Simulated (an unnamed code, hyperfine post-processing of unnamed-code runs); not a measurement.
# Reading the 7Li spectrum of LiFeP2O7

Calculated values: DFT, PBEsol+U, plane-wave PAW, default files (PAW set soft_2), collinear spin, scalar-relativistic (unnamed code), contact and point-dipole shifts scaled to 340 K with Θ = 0 K (a pure Curie law); spin-only moments, above the ordering temperature.

```
Fe P O Li
1.0
     4.82290    0.00000    0.00000
     0.00000    8.08130    0.00000
    -2.30434    0.00000    6.54828
Fe P O Li
2 4 14 2
Direct
  0.77976 0.75315 0.76545
  0.22024 0.25315 0.23455
  0.40182 0.57263 0.02291
  0.59818 0.07263 0.97709
  0.20347 0.96808 0.58126
  0.79653 0.46808 0.41874
  0.38728 0.81369 0.58323
  0.61272 0.31369 0.41677
  0.60157 0.60192 0.25788
  0.39843 0.10192 0.74212
  0.75446 0.90605 0.99015
  0.24554 0.40605 0.00985
  0.93093 0.93071 0.63602
  0.06907 0.43071 0.36398
  0.87160 0.55614 0.62438
  0.12840 0.05614 0.37562
  0.18961 0.71854 0.98105
  0.81039 0.21854 0.01895
  0.60479 0.57078 0.89535
  0.39521 0.07078 0.10465
  0.17728 0.89014 0.17004
  0.82272 0.39014 0.82996
```

7Li MAS at 7.05 T (116.7 MHz), 20 kHz, 340 K; contact and dipolar shift alone, no orbital or quadrupolar part; lines under 1.5 % of the strongest are left out. Lines of the NMR spectrum (strongest = 100):

```csv
position (ppm),intensity
-1416.5,1.8
-1245.0,5.6
-1073.6,16
-902.2,35
-730.8,58
-559.3,71
-387.9,54
-216.5,69
-45.0,90
126.4,100
297.8,85
469.3,58
640.7,57
812.1,52
983.5,43
1155.0,41
1326.4,55
1497.8,47
1669.3,31
1840.7,16
2012.1,6.4
2183.6,2.2
```

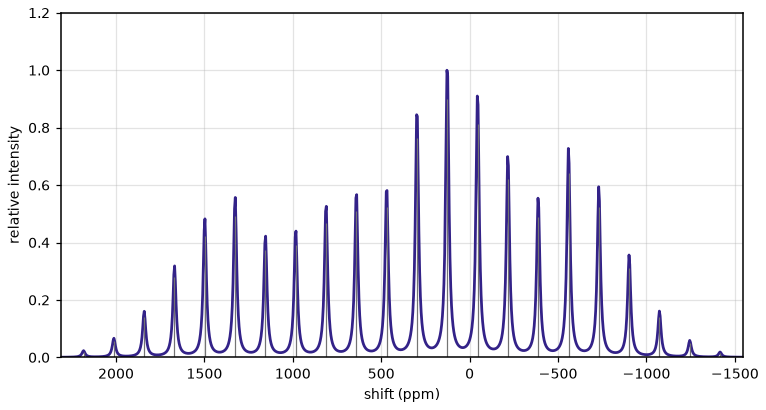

The NMR spectrum, broadened with Lorentzians of width 21 ppm; bars mark the lines.

Q: Find the isotropic shifts among the lines and assign them to the Li sites.

Sidebands are spaced by 171 ppm (the spinning rate over the resonance of 116.7 MHz). An isotropic line need not be the tallest: it is the area-weighted centre of its own family of sidebands, and the one that stays put when the rate is changed. Isotropic shifts: 298 ppm for atom 21 and the 1 atom equivalent to it (2 Fe through links of 95 to 99° (4)), reduced anisotropy 1596 ppm.

Measured cost: 43 s on 4 threads of Intel Xeon Platinum 8488C (Sapphire Rapids), shared host (unnamed code, SCF and fields at the nuclei, PBEsol+U, spin-polarised, LiFeP2O7, 22 atoms, k-mesh 5×3×4, cutoff 420 eV).

[Logs are printed without paths, hosts, clocks, repeated set-up lines and the standing remarks that a program may print on its own settings, such as how far it seeks lower states.]

[Hosts, paths, dates, database ids (printed as entryN), source tags and the programs' standing remarks are cut or masked in the printed files.]
